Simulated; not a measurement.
System: Sr2CuP2O8, space group C2/m.

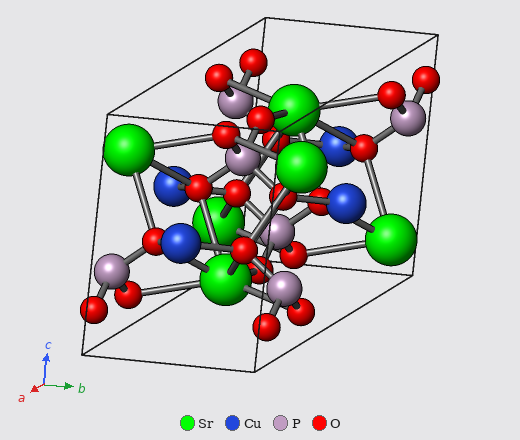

The structure (strontium green, copper blue, phosphorus pink, oxygen red). Some periodic images of atoms are drawn too.

```
Sr Cu P O
1.0
     5.82573   -2.56645    0.00000
     5.82573    2.56645    0.00000
    -1.88320    0.00000    6.40849
Sr Cu P O
2 1 2 8
Direct
  0.17057 0.17057 0.21670
  0.82943 0.82943 0.78330
  0.50000 0.50000 0.50000
  0.85751 0.85751 0.28987
  0.14249 0.14249 0.71013
  0.88560 0.37585 0.56350
  0.62415 0.11440 0.43650
  0.11440 0.62415 0.43650
  0.37585 0.88560 0.56350
  0.72870 0.72870 0.14154
  0.04968 0.04968 0.83235
  0.95032 0.95032 0.16765
  0.27130 0.27130 0.85846
```

Computed with an electronic-structure code: PBE with U = 6 eV on Cu d; plane-wave spin-polarised DFT, collinear, default PAW files, self-consistent single point. Run with cutoff 420 eV, 6×6×4 k-mesh, Fermi-Dirac occupations, smearing width 0.1 eV, initial order ferro +, supercell matrix ([1, 0, 0], [0, 1, 0], [0, 0, 1]), start orbitals atoms, starting moments on Cu, summing to 1 μB. The run is spin-polarised. Functional: PBE with U = 6 eV on Cu d. The cell is a computed entry of a database, at its computed volume; whether it is the phase that this substance takes at low temperature was not checked, so the results belong to this structure alone.

Q: Predict the site moment.

The site moments add up to 0.93 μB, near the cell's 1.00 μB; the rest lies between the atoms. Symmetry leaves 6 kinds of site among the 13 atoms, and equivalent atoms carry values of equal size. Of the site moment by atom, the largest in size is 0.669 μB, on Cu3.

Site moment by atom:

```csv
atom,site moment (μB)
Sr1,0.000
Sr2,0.000
Cu3,0.669
P4,0.001
P5,0.001
O6,0.057
O7,0.057
O8,0.057
O9,0.057
O10,0.014
O11,0.001
O12,0.001
O13,0.014
```

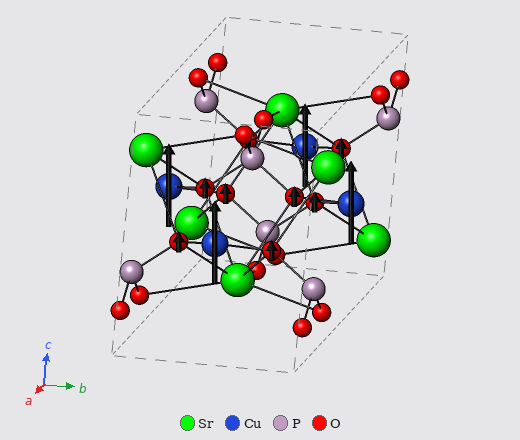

Site moment as arrows, the longest 0.669 μB. Up and down stand for the sign. Arrows give size and sign along the axis of quantisation, drawn up and down the page. Each arrow also spans its atom, so small moments look longer than they are.

Measured cost: 26 s on 4 threads of Intel Xeon Platinum 8488C (Sapphire Rapids), shared host (SCF, PBE+U, spin-polarised, Sr2CuP2O8, 13 atoms, k-mesh 6×6×4, cutoff 420 eV).

[Logs and program files are shortened in this print: banners, set-up blocks, solver, clock and traceback lines can be left out without a mark of their own.]

[Logs are printed without paths, hosts, clocks, repeated set-up lines and the standing remarks that a program may print on its own settings, such as how far it seeks lower states.]

[Hosts, paths, dates, database ids (printed as entryN), source tags and the programs' standing remarks are cut or masked in the printed files.]

[Where a cell is said to come from a database of computed structures, the database is the Materials Project.]
